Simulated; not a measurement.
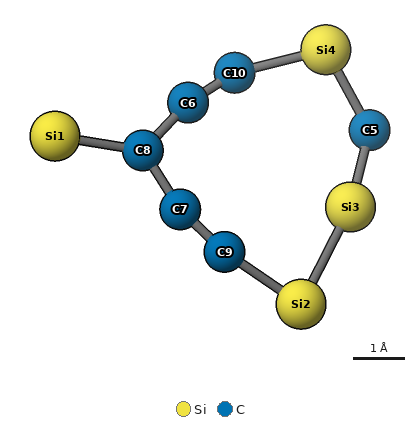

Figure 1. The structure as given in the input (ball-and-stick view, seen at a tilt; atoms are numbered from 1 in the order of the input).

# Geometry relaxation of C6Si4 (part 1 of 2)

The run: geometry relaxation of C6Si4. Method and program: RKS PBE-D4/def2-SVP.

The geometry: GFN2-xTB start. Figures and captions count atoms from 1; the log counts them from 0 in places.

### Input file
```yaml
crystal:
  periodic: [false, false, false]
  atoms:
    - {symbol: Si, position_ang: [-0.977680, -3.548160, -0.520550]}
    - {symbol: Si, position_ang: [-1.312520, 2.230010, -1.775640]}
    - {symbol: Si, position_ang: [0.281150, 2.408060, -0.188030]}
    - {symbol: Si, position_ang: [2.160790, 0.748060, 1.791300]}
    - {symbol: C, position_ang: [1.247360, 2.242510, 1.240330]}
    - {symbol: C, position_ang: [0.321470, -1.316360, 0.723530]}
    - {symbol: C, position_ang: [-0.973030, -0.707860, -1.022010]}
    - {symbol: C, position_ang: [-0.544240, -1.816450, -0.279610]}
    - {symbol: C, position_ang: [-1.140920, 0.403210, -1.505470]}
    - {symbol: C, position_ang: [0.937620, -0.643030, 1.536170]}
basis:
  gaussian: {orbitals: def2-SVP}
hamiltonian: {xc: pbe, dispersion: d4}
scf: {lower_state_search: "off"}
output: {orbitals: {seedname: orbitals}}
relax: {f_tol: 0.02, max_steps: 100}
```

Run on 4 threads of Arm Neoverse V2, 23 GiB of memory available, shared host.

Launched with:
```bash
dft run in.yaml --threads 4 --pin off --events-out ev --progress --plain --max-ram 4787MiB
```

### The program's output
```
Functional definition: PBE
  name "PBE"
  cite "Perdew, Burke & Ernzerhof, Phys. Rev. Lett. 77, 3865 (1996) doi:10.1103/PhysRevLett.77.3865"
  parent pbe
  parameter kappa = 0.804
  parameter beta = 0.06672455060314922
  exchange = pbe_x(kappa = kappa, mu = beta*pi^2/3)
  correlation = pbe_c(beta = beta)
these checks for a lower state are left out or cut short: stability, starts, cluster_reference, orbital_swaps, neighbouring_geometries, increment
1732 factors; their error is unknown
mean field evaluation 1: about -37646.4070 eV, gradient 1.1e2 eV
mean field evaluation 2: about -37233.4290 eV, gradient 3.1e2 eV
mean field evaluation 4: about -37494.7306 eV, gradient 1.8e2 eV
mean field evaluation 8: about -37683.6867 eV, gradient 8.3e-1 eV
mean field -37683.54763444 eV, -1384.8448327397 hartree, gradient 2.3e-6 eV, S^2 0.000000; 0 other end points of the search recorded, 0 dependent functions left out
the calculation of the forces begins
reference -37683.54767806 eV, -1384.8448343428 hartree; 46, 46 occupied and 110, 110 virtual orbitals, 1732 factors
relax step   1: F+E_penalty+E_count = -37684.17882871 eV  Δ(F+E_penalty+E_count) = +0.000e0 eV  max|allowed force component| = 3.298e0 eV/Å  Δτ_max = 0.0000 Å  (46 SCF iters, accepted)
these checks for a lower state are left out or cut short: stability, starts, cluster_reference, orbital_swaps, neighbouring_geometries, increment
1732 factors; their error is unknown
mean field evaluation 16: about -37684.0142 eV, gradient 6.5e-1 eV
mean field -37683.87411521 eV, -1384.8568306868 hartree, gradient 2.1e-6 eV, S^2 0.000000; 0 other end points of the search recorded, 0 dependent functions left out
[... from here on the field's lines of each further geometry are left out, up to the last ...]
relax step   2: F+E_penalty+E_count = -37684.50767923 eV  Δ(F+E_penalty+E_count) = -3.289e-1 eV  max|allowed force component| = 7.920e-1 eV/Å  Δτ_max = 0.1973 Å  (32 SCF iters, accepted)
relax step   3: F+E_penalty+E_count = -37684.60078589 eV  Δ(F+E_penalty+E_count) = -9.311e-2 eV  max|allowed force component| = 6.479e-1 eV/Å  Δτ_max = 0.1105 Å  (32 SCF iters, accepted)
relax step   4: F+E_penalty+E_count = -37684.65571525 eV  Δ(F+E_penalty+E_count) = -5.493e-2 eV  max|allowed force component| = 8.395e-1 eV/Å  Δτ_max = 0.1935 Å  (31 SCF iters, accepted)
relax step   5: F+E_penalty+E_count = -37684.70702699 eV  Δ(F+E_penalty+E_count) = -5.131e-2 eV  max|allowed force component| = 4.572e-1 eV/Å  Δτ_max = 0.1061 Å  (26 SCF iters, accepted)
relax step   6: F+E_penalty+E_count = -37684.76511529 eV  Δ(F+E_penalty+E_count) = -5.809e-2 eV  max|allowed force component| = 3.979e-1 eV/Å  Δτ_max = 0.1998 Å  (32 SCF iters, accepted)
relax step   7: F+E_penalty+E_count = -37684.78704658 eV  Δ(F+E_penalty+E_count) = -2.193e-2 eV  max|allowed force component| = 4.188e-1 eV/Å  Δτ_max = 0.1347 Å  (33 SCF iters, accepted)
relax step   8: F+E_penalty+E_count = -37684.80297763 eV  Δ(F+E_penalty+E_count) = -1.593e-2 eV  max|allowed force component| = 3.388e-1 eV/Å  Δτ_max = 0.0803 Å  (25 SCF iters, accepted)
relax step   9: F+E_penalty+E_count = -37684.82595156 eV  Δ(F+E_penalty+E_count) = -2.297e-2 eV  max|allowed force component| = 4.059e-1 eV/Å  Δτ_max = 0.1426 Å  (26 SCF iters, accepted)
relax step  10: F+E_penalty+E_count = -37684.84190427 eV  Δ(F+E_penalty+E_count) = -1.595e-2 eV  max|allowed force component| = 3.591e-1 eV/Å  Δτ_max = 0.0694 Å  (25 SCF iters, accepted)
relax step  11: F+E_penalty+E_count = -37684.87930297 eV  Δ(F+E_penalty+E_count) = -3.740e-2 eV  max|allowed force component| = 4.255e-1 eV/Å  Δτ_max = 0.1950 Å  (32 SCF iters, accepted)
relax step  12: F+E_penalty+E_count = -37684.92200572 eV  Δ(F+E_penalty+E_count) = -4.270e-2 eV  max|allowed force component| = 8.473e-1 eV/Å  Δτ_max = 0.1929 Å  (31 SCF iters, accepted)
relax step  13: F+E_penalty+E_count = -37685.01226430 eV  Δ(F+E_penalty+E_count) = -9.026e-2 eV  max|allowed force component| = 1.235e0 eV/Å  Δτ_max = 0.1969 Å  (31 SCF iters, accepted)
relax step  14: F+E_penalty+E_count = -37685.20428090 eV  Δ(F+E_penalty+E_count) = -1.920e-1 eV  max|allowed force component| = 1.279e0 eV/Å  Δτ_max = 0.1952 Å  (31 SCF iters, accepted)
relax step  15: F+E_penalty+E_count = -37685.38915287 eV  Δ(F+E_penalty+E_count) = -1.849e-1 eV  max|allowed force component| = 1.099e0 eV/Å  Δτ_max = 0.1947 Å  (30 SCF iters, accepted)
relax step  16: F+E_penalty+E_count = -37685.44579985 eV  Δ(F+E_penalty+E_count) = -5.665e-2 eV  max|allowed force component| = 1.681e0 eV/Å  Δτ_max = 0.1987 Å  (30 SCF iters, accepted)
relax step  17: F+E_penalty+E_count = -37685.59675344 eV  Δ(F+E_penalty+E_count) = -1.510e-1 eV  max|allowed force component| = 3.245e-1 eV/Å  Δτ_max = 0.1087 Å  (31 SCF iters, accepted)
relax step  18: F+E_penalty+E_count = -37685.65443841 eV  Δ(F+E_penalty+E_count) = -5.768e-2 eV  max|allowed force component| = 6.042e-1 eV/Å  Δτ_max = 0.1945 Å  (30 SCF iters, accepted)
relax step  19: F+E_penalty+E_count = -37685.72283144 eV  Δ(F+E_penalty+E_count) = -6.839e-2 eV  max|allowed force component| = 1.283e0 eV/Å  Δτ_max = 0.1935 Å  (30 SCF iters, accepted)
relax step  20: F+E_penalty+E_count = -37685.87609103 eV  Δ(F+E_penalty+E_count) = -1.533e-1 eV  max|allowed force component| = 1.012e0 eV/Å  Δτ_max = 0.1947 Å  (30 SCF iters, accepted)
relax step  21: F+E_penalty+E_count = -37686.21052679 eV  Δ(F+E_penalty+E_count) = -3.344e-1 eV  max|allowed force component| = 9.594e-1 eV/Å  Δτ_max = 0.1946 Å  (29 SCF iters, accepted)
relax step  22: F+E_penalty+E_count = -37686.69962962 eV  Δ(F+E_penalty+E_count) = -4.891e-1 eV  max|allowed force component| = 1.534e0 eV/Å  Δτ_max = 0.2000 Å  (29 SCF iters, accepted)
relax step  23: F+E_penalty+E_count = -37686.43339415 eV  Δ(F+E_penalty+E_count) = +2.662e-1 eV  max|allowed force component| = 5.415e0 eV/Å  Δτ_max = 0.1946 Å  (32 SCF iters, rejected (line search))
relax step  24: F+E_penalty+E_count = -37686.97482331 eV  Δ(F+E_penalty+E_count) = -2.752e-1 eV  max|allowed force component| = 1.243e0 eV/Å  Δτ_max = 0.0948 Å  (30 SCF iters, accepted)
relax step  25: F+E_penalty+E_count = -37687.10522879 eV  Δ(F+E_penalty+E_count) = -1.304e-1 eV  max|allowed force component| = 7.624e-1 eV/Å  Δτ_max = 0.0992 Å  (30 SCF iters, accepted)
relax step  26: F+E_penalty+E_count = -37687.18205508 eV  Δ(F+E_penalty+E_count) = -7.683e-2 eV  max|allowed force component| = 2.759e-1 eV/Å  Δτ_max = 0.1500 Å  (30 SCF iters, accepted)
relax step  27: F+E_penalty+E_count = -37687.17054268 eV  Δ(F+E_penalty+E_count) = +1.151e-2 eV  max|allowed force component| = 5.699e-1 eV/Å  Δτ_max = 0.0717 Å  (24 SCF iters, rejected (line search))
relax step  28: F+E_penalty+E_count = -37687.19325243 eV  Δ(F+E_penalty+E_count) = -1.120e-2 eV  max|allowed force component| = 1.201e-1 eV/Å  Δτ_max = 0.0349 Å  (24 SCF iters, accepted)
relax step  29: F+E_penalty+E_count = -37687.20005966 eV  Δ(F+E_penalty+E_count) = -6.807e-3 eV  max|allowed force component| = 8.816e-2 eV/Å  Δτ_max = 0.1000 Å  (22 SCF iters, accepted)
the calculation of the forces begins
reference -37686.54390301 eV, -1384.9549435785 hartree; 46, 46 occupied and 110, 110 virtual orbitals, 1732 factors
relax step  30: F+E_penalty+E_count = -37687.20157631 eV  Δ(F+E_penalty+E_count) = -1.517e-3 eV  max|allowed force component| = 2.368e-2 eV/Å  Δτ_max = 0.0376 Å  (23 SCF iters, accepted)
these checks for a lower state are left out or cut short: stability, starts, cluster_reference, orbital_swaps, neighbouring_geometries, increment
1732 factors; their error is unknown
mean field -37686.54432653 eV, -1384.9549591428 hartree, gradient 1.0e-6 eV, S^2 0.000000; 0 other end points of the search recorded, 0 dependent functions left out
the calculation of the forces begins
reference -37686.54436773 eV, -1384.9549606567 hartree; 46, 46 occupied and 110, 110 virtual orbitals, 1732 factors
relax step  31: F+E_penalty+E_count = -37687.20187345 eV  Δ(F+E_penalty+E_count) = -2.971e-4 eV  max|allowed force component| = 1.467e-2 eV/Å  Δτ_max = 0.0163 Å  (25 SCF iters, accepted)
```

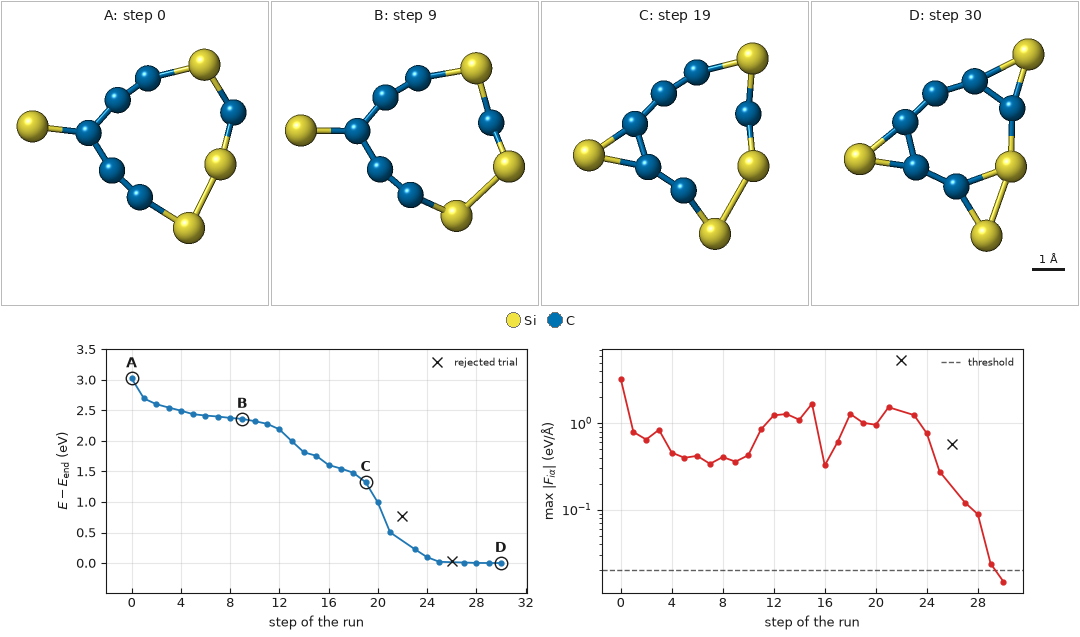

Figure 2. Frames of the relaxation (ball-and-stick view, seen at a tilt) above the curves, on which the letters mark them (the first geometry is step 0 here and step 1 in the log).

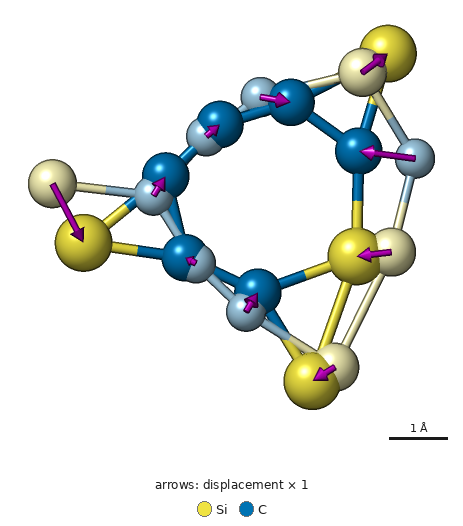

Figure 3. Start (faint) and end (solid) with the displacements as pink arrows, at true length (ball-and-stick view, seen at a tilt). The two geometries are laid on each other by the best rigid fit. After 30 geometry steps the energy has fallen by 3.023 eV. The largest force component goes from 3.3 to 0.015 eV/Å. The line search rejected the trial steps at points 22, 26 (counted from 0) and went back. Si1 moves most after the best rigid fit: 1.17 Å. Largest moves by element: Si 1.17 Å, C 1.04 Å. Among the contacts that change: C5–C10 2.917 → 1.466 Å, Si1–C7 2.884 → 1.810 Å, Si3–C9 2.789 → 1.851 Å, C7–C9 1.223 → 1.416 Å. New bonds form: C5–C10 (2.92 → 1.47 Å), Si1–C7 (2.88 → 1.81 Å), Si3–C9 (2.79 → 1.85 Å). Among the angles that change: Si1–C8–C7 128.0° → 64.1°, C5–Si4–C10 103.8° → 46.4°, Si1–C8–C6 125.5° → 175.6°. (Atoms are counted from 1 in the order of the input.)

The PBE-D4/def2-SVP relaxation behind this (10 atoms in its input) took 44 s on 4 threads of Arm Neoverse V2. The machine was shared, so the time is rough. The program was a development build.
